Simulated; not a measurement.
# Single-point calculation of Ti₃AlN

The run: single-point calculation of Ti₃AlN (Pm-3m, 15 atoms in the cell). Method and program: DFT PBE, scalar-relativistic, plane waves, PAW, no spin polarisation.

The structure derives from a Materials Project entry. It belongs to a series of runs on one base structure; here: the reference on a denser mesh. Figures and captions count atoms from 1; the log counts them from 0 in places.

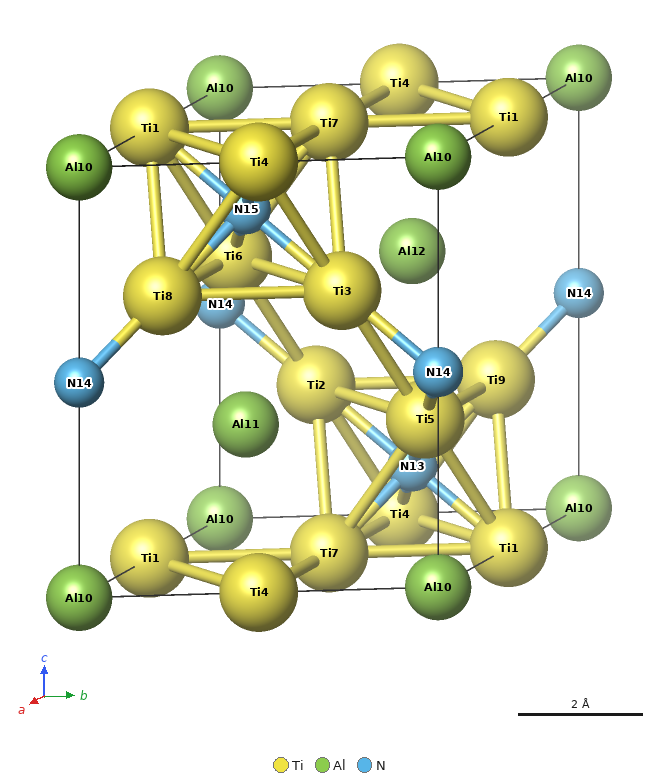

**Figure 1.** The structure (ball-and-stick view of the cell of the calculation, seen slightly off an axis; atoms are numbered from 1 in the order of the input). An atom can appear more than once, as a periodic image.

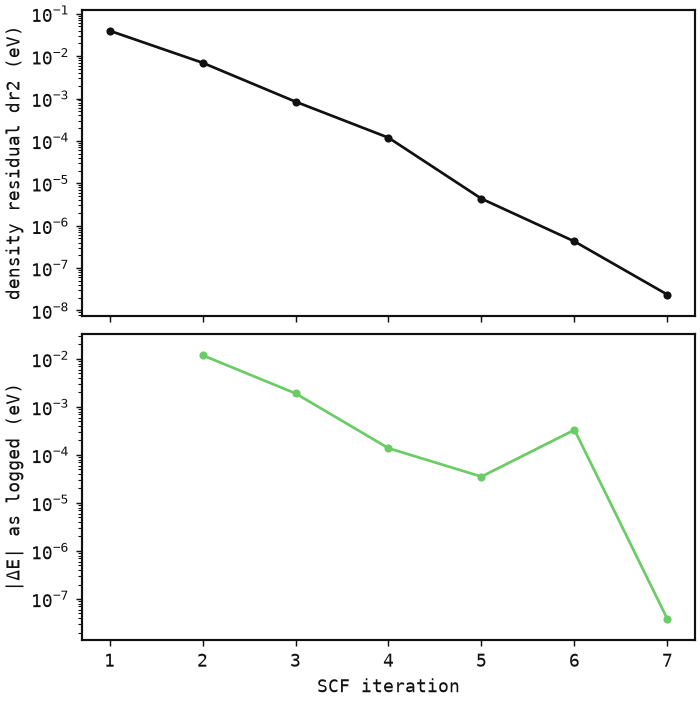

**Figure 2.** Convergence of the self-consistent field: density residual dr2 and size of the energy change against the SCF iteration. The residual falls at every step.

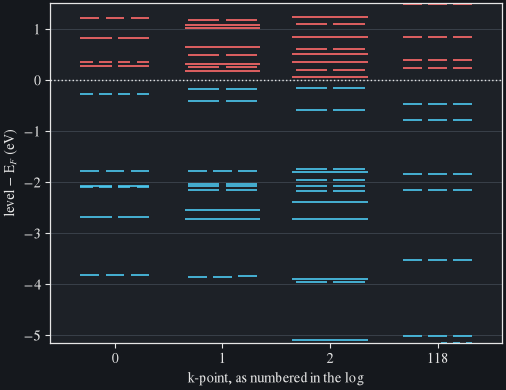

**Figure 3.** Kohn–Sham levels near the Fermi level (dotted) at the few k-points that the log prints; levels within 0.02 eV of each other stand side by side. The system is metallic on the full mesh.

The input and output of the run follow.

## Input
```yaml
crystal:
  lattice:
    - [5.8359920175, 0.0, 0.0]
    - [-2.9179960087, 5.0541173434, 0.0]
    - [0.0, 0.0, 7.1476012929]
  atoms:
    - { symbol: Ti, position: [0.5, 1.0, 1.0] }
    - { symbol: Ti, position: [0.1666666667, 0.3333333333, 0.3333333333] }
    - { symbol: Ti, position: [0.8333333333, 0.6666666667, 0.6666666667] }
    - { symbol: Ti, position: [0.0, 0.5, 0.0] }
    - { symbol: Ti, position: [0.6666666667, 0.8333333333, 0.3333333333] }
    - { symbol: Ti, position: [0.3333333333, 0.1666666667, 0.6666666667] }
    - { symbol: Ti, position: [0.5, 0.5, 1.0] }
    - { symbol: Ti, position: [0.8333333333, 0.1666666667, 0.6666666667] }
    - { symbol: Ti, position: [0.1666666667, 0.8333333333, 0.3333333333] }
    - { symbol: Al, position: [0.0, 0.0, 0.0] }
    - { symbol: Al, position: [0.6666666667, 0.3333333333, 0.3333333333] }
    - { symbol: Al, position: [0.3333333333, 0.6666666667, 0.6666666667] }
    - { symbol: "N", position: [0.3333333333, 0.6666666667, 0.1666666667] }
    - { symbol: "N", position: [1.0, 1.0, 0.5] }
    - { symbol: "N", position: [0.6666666667, 0.3333333333, 0.8333333333] }
basis:
  ecutwfc: 420
kpoints:
  mp_grid: { grid: [9, 9, 12] }
hamiltonian:
  xc: pbe
scf:
  occupations: { method: gaussian, width: 0.1 }
output:
  forces: true
  stress: true
  eigenvalues: true
```

Launched with:
```bash
dft run input.yaml --threads 4 --pin off --max-ram 11264MiB --backend cpu --events-out ev --progress --plain --runs-dir out
```

## What the program printed
```
Engine: dft, x86_64-unknown-linux-gnu
Pseudopotentials: kind: paw
Pseudopotential: Ti, paw, valence charge 12, recommended cutoff 420 eV (normal), Ti.paw
Pseudopotential: Al, paw, valence charge 3, recommended cutoff 420 eV (normal), Al.paw
Pseudopotential: N, paw, valence charge 5, recommended cutoff 420 eV (normal), N.paw
Functional definition: PBE
  parameter kappa = 0.804
  parameter beta = 0.06672455060314922
  exchange = pbe_x(kappa = kappa, mu = beta*pi^2/3)
  correlation = pbe_c(beta = beta)
Crystal: 15 atoms, lattice volume = 210.824 Å³
Basis set: ecut = 420 eV, 4127 PW (Γ), exchange–correlation on 80×80×96 points (8 copies of the dense FFT grid, shifted against one another)
Bands: 81, of which v1, the nominal top of the filled ones, is band 66 counted from 1 (65 counted from 0)
Symmetry: 36 space group operations
Space group: Pm-3m (ITA 221), of the structure as read, at distance tolerance 6.0e-5 Å
k-points: 119 of 972
Non-local potential: Ti, projectors of the file, l = 0: 3, l = 1: 2, l = 2: 3, l = 3: 1
Non-local potential: Al, projectors of the file, l = 0: 2, l = 1: 2, l = 2: 1
Non-local potential: N, projectors of the file, l = 0: 2, l = 1: 2, l = 2: 1
PAW form: soft (Blöchl's): semilocal exchange-correlation on the pseudo side does not see the compensation charge
PAW one-centre angular grid: Ti, 590 points (default); XC on 64 Gauss nodes
PAW one-centre angular grid: Al, 110 points (default); XC on 64 Gauss nodes
PAW one-centre angular grid: N, 110 points (default); XC on 64 Gauss nodes
Initial density: superposition of atomic densities (neutral atoms: chi_scale 0, normalization atom), corrected by the library's trained network
Initial wavefunctions: pseudopotential atomic-orbital guess
Functional: x = pbe(κ = 0.804, μ = 0.2195149727645171), c = pbe(β = 0.06672455060314922)
SCF iter   1: F=—  HF=-25275.788254 eV  |F-HF|=—  |Δ(HF+E_count)|=         —  Δρ=5.26e-3  dr2=3.98e-2  ethr=1.77e-3  ⟨swp⟩=5.9  Hψ=38021  notcnv=0
preconditioner: auto → Kerker (q_TF=auto, 2.523 Å⁻¹)  [metal: Δε(μ)=0.003 eV  Ē_g=5.460 eV  σ=0.100 eV  W_gap=0.02  n_scr=58 (ndim 8)  ℏωp=19.8 eV  f_vac=0.000  D(μ)=12.31/eV (n_scr^D=108)]
SCF iter   2: F=—  HF=-25275.776383 eV  |F-HF|=—  |Δ(HF+E_count)|=   1.19e-2  Δρ=2.18e-3  dr2=6.98e-3  ethr=3.02e-5  ⟨swp⟩=2.0  Hψ=14166  notcnv=0  defer=4
SCF iter   3: F=—  HF=-25275.774470 eV  |F-HF|=—  |Δ(HF+E_count)|=   1.91e-3  Δρ=6.26e-4  dr2=8.43e-4  ethr=5.28e-6  ⟨swp⟩=2.3  Hψ=15203  notcnv=0  defer=4
SCF iter   4: F=—  HF=-25275.774332 eV  |F-HF|=—  |Δ(HF+E_count)|=   1.38e-4  Δρ=2.13e-4  dr2=1.19e-4  ethr=6.39e-7  ⟨swp⟩=2.0  Hψ=11201  notcnv=0  defer=4
SCF iter   5: F=—  HF=-25275.774297 eV  |F-HF|=—  |Δ(HF+E_count)|=   3.53e-5  Δρ=4.95e-5  dr2=4.33e-6  ethr=8.99e-8  ⟨swp⟩=2.0  Hψ=12397  notcnv=0  defer=4
SCF iter   6: F=—  HF=-25275.774629 eV  |F-HF|=—  |Δ(HF+E_count)|=   3.32e-4  Δρ=1.54e-5  dr2=4.25e-7  ethr=3.28e-9  ⟨swp⟩=2.0  Hψ=12886  notcnv=0  defer=4
SCF iter   7: F=-25275.774629 eV  HF=-25275.774629 eV  |F-HF|=1.10e-8  |Δ(HF+E_count)|=   3.79e-8  Δρ=3.57e-6  dr2=2.36e-8  ethr=7.58e-11  ⟨swp⟩=9.5  Hψ=35793  notcnv=0
SCF 1 converged in 7 iterations: F = -25275.774629 eV  dr2 = 2.36e-8
  greatest PAW one-centre occupation: 0.999 electrons in one spin orbital (limit 2), on the Ti atom at site 8 (counted from 0), in its partial waves of l = 0
SCF converged after 7 iterations
Free energy (F): -25275.774629 eV
Harris-Foulkes:  -25275.774629 eV  (|F-HF|=1.10e-8)
Internal energy: -25275.712574 eV  (E = F + TS)
E sigma→0 (E₀):  -25275.743601 eV
Entropy (-TS):   -0.062055 eV (-4.137 meV/atom)
Fermi energy:    13.110588 eV
--- Per-component energies (eV) ---
  E_band       = -1370.210442
  E_kinetic    = 2928.651327
  E_local      = -9543.080989  (includes V_loc(G=0)·N_el)
  E_nonlocal   = 237.466947
  E_hartree    = 4019.179015
  E_xc         = -1184.412761
  E_vxc        = -1424.355227  (∫ρ·V_xc dr)
  E_paw        = -11213.479723  (= ΣΔE_a)
  E_vpaw       = -1607.237786  (= ΣTr[D̂ρ^β])
  E_aug_tail   = 0.001321  (compensation charges beyond the density's cutoff)
  E_ewald      = -10520.037711
  E_smearing   = -0.062055  (= −TS)
  E_closure    = -0.000000  (closes the sum)
  Σ components = -25275.774629   (vs F -25275.774629, Δ=0.00e0)
--- Forces (eV/Å), atoms counted from 1 ---
  atom   1  Ti     0.00000000    -0.00000000     0.00000000
  atom   2  Ti     0.00000000     0.00000000    -0.00000000
  atom   3  Ti     0.00000000     0.00000000     0.00000000
  atom   4  Ti     0.00000000     0.00000000    -0.00000000
  atom   5  Ti     0.00000000     0.00000000    -0.00000000
  atom   6  Ti     0.00000000     0.00000000    -0.00000000
  atom   7  Ti     0.00000000     0.00000000     0.00000000
  atom   8  Ti     0.00000000     0.00000000     0.00000000
  atom   9  Ti     0.00000000     0.00000000    -0.00000000
  atom  10  Al     0.00000000    -0.00000000     0.00000000
  atom  11  Al     0.00000000     0.00000000     0.00000000
  atom  12  Al    -0.00000000     0.00000000     0.00000000
  atom  13  N     -0.00000000    -0.00000000     0.00000000
  atom  14  N      0.00000000     0.00000000     0.00000000
  atom  15  N     -0.00000000    -0.00000000     0.00000000
  max |Σ_I F_I| component: 3.78e-26 eV/Å
--- Stress (GPa, compression-positive) ---
       -0.000767      -0.000000      -0.000000
       -0.000000      -0.000767      -0.000000
       -0.000000      -0.000000       0.023239
  P = ⅓ Tr σ = 0.0072 GPa (0.072 kbar)
--- Band table (eV; the first three rows and the last of 119) ---
  k-point 0: bands = ["-43.9724", "-43.9077", "-43.9077", "-43.8755", "-43.8755", "-43.8755", "-43.8755", "-43.8442", "-43.8442", "-20.6504", "-20.6504", "-20.4564", "-20.4564", "-20.4562", "-20.3388", "-20.3388", "-20.3366", "-20.3366", "-20.3366", "-20.3366", "-20.1473", "-20.1473", "-20.1473", "-20.0948", "-20.0948", "-20.0948", "-20.0948", "-20.0385", "-20.0385", "-19.9909", "-19.9909", "-19.9909", "-19.9909", "-19.9880", "-19.9878", "-19.9878", "-3.1164", "-1.7932", "-1.7932", "5.6003", "6.8012", "6.8012", "6.9904", "6.9904", "6.9904", "6.9904", "7.7860", "7.7860", "9.2925", "9.2925", "9.2927", "10.4356", "10.4356", "11.0098", "11.0098", "11.0098", "11.0098", "11.0347", "11.0347", "11.3239", "11.3239", "11.3240", "12.8395", "12.8395", "12.8395", "12.8395", "13.3776", "13.3776", "13.4733", "13.4733", "13.4733", "13.4733", "13.9305", "13.9305", "14.3262", "14.3263", "14.3263", "14.6773", "14.6773", "14.6773", "14.7908"]
  k-point 1: bands = ["-43.9718", "-43.9145", "-43.9014", "-43.8785", "-43.8785", "-43.8722", "-43.8722", "-43.8445", "-43.8445", "-20.6836", "-20.6166", "-20.4572", "-20.4533", "-20.4533", "-20.3553", "-20.3501", "-20.3501", "-20.3233", "-20.3233", "-20.3174", "-20.1484", "-20.1484", "-20.1462", "-20.1252", "-20.1252", "-20.0661", "-20.0661", "-20.0501", "-20.0281", "-19.9928", "-19.9926", "-19.9926", "-19.9890", "-19.9890", "-19.9882", "-19.9882", "-3.1039", "-1.9442", "-1.6533", "5.6167", "6.7458", "6.7999", "6.8233", "6.8233", "7.1811", "7.1811", "7.7301", "7.8801", "9.2575", "9.2575", "9.2728", "10.3806", "10.5573", "10.9639", "10.9639", "11.0389", "11.0389", "11.0720", "11.0720", "11.3235", "11.3358", "11.3358", "12.6935", "12.6935", "12.9427", "12.9427", "13.2912", "13.3636", "13.3636", "13.4328", "13.5982", "13.5982", "13.7623", "14.1236", "14.1935", "14.2931", "14.2931", "14.6447", "14.6447", "14.7323", "14.7323"]
  k-point 2: bands = ["-43.9698", "-43.9218", "-43.8961", "-43.8810", "-43.8810", "-43.8687", "-43.8687", "-43.8455", "-43.8455", "-20.7138", "-20.5842", "-20.4601", "-20.4442", "-20.4442", "-20.3676", "-20.3625", "-20.3625", "-20.3127", "-20.3127", "-20.2902", "-20.1543", "-20.1543", "-20.1518", "-20.1518", "-20.1430", "-20.0624", "-20.0413", "-20.0413", "-20.0190", "-20.0069", "-19.9938", "-19.9938", "-19.9891", "-19.9891", "-19.9866", "-19.9866", "-3.0668", "-2.1012", "-1.5297", "5.6656", "6.6590", "6.6827", "6.6827", "6.7340", "7.3921", "7.3921", "7.6981", "8.0149", "9.1571", "9.1571", "9.2153", "10.3965", "10.7325", "10.9358", "10.9358", "11.0453", "11.0453", "11.1467", "11.1467", "11.3166", "11.3749", "11.3749", "12.5254", "12.5254", "12.9654", "12.9654", "13.1754", "13.3071", "13.3071", "13.4578", "13.6214", "13.7190", "13.7190", "13.9641", "14.2093", "14.2093", "14.3383", "14.6118", "14.6118", "14.6636", "14.6636"]
  k-point 118: bands = ["-43.9187", "-43.9187", "-43.9187", "-43.8865", "-43.8865", "-43.8865", "-43.8544", "-43.8544", "-43.8544", "-20.4975", "-20.4975", "-20.4975", "-20.3092", "-20.3092", "-20.3092", "-20.2752", "-20.2752", "-20.2752", "-20.2750", "-20.2750", "-20.2750", "-20.2427", "-20.2427", "-20.2427", "-20.1115", "-20.1115", "-20.1115", "-20.0807", "-20.0807", "-20.0807", "-20.0382", "-20.0382", "-20.0382", "-20.0241", "-20.0241", "-20.0241", "-2.2345", "-2.2345", "-2.2345", "6.3524", "6.3524", "6.3524", "7.9618", "7.9618", "7.9618", "7.9672", "7.9672", "7.9672", "8.0903", "8.0903", "8.0903", "9.5817", "9.5817", "9.5817", "10.9664", "10.9664", "10.9664", "11.2619", "11.2619", "11.2619", "12.3302", "12.3302", "12.3302", "12.6517", "12.6517", "12.6517", "13.3548", "13.3548", "13.3548", "13.5072", "13.5072", "13.5072", "13.9479", "13.9479", "13.9479", "14.6074", "14.6074", "14.6074", "14.7983", "14.7983", "14.7983"]
```

## Summary

- outcome: converged
- space group (tolerance 0.01 Å): Pm-3m (221)
- electrons treated: 132
- free energy: −25275.7746 eV
- Fermi energy: 13.111 eV
- gap on the k-point mesh: none (metallic)
- pressure: 0.01 GPa
- largest force (length of the vector): under 0.001 eV/Å
- hardware: 4 threads of Intel Xeon @ 2.70GHz, 189 GiB of memory available, shared host
- wall time: 34 s (CPU time 2.2 min)
- peak memory: 1.7 GiB
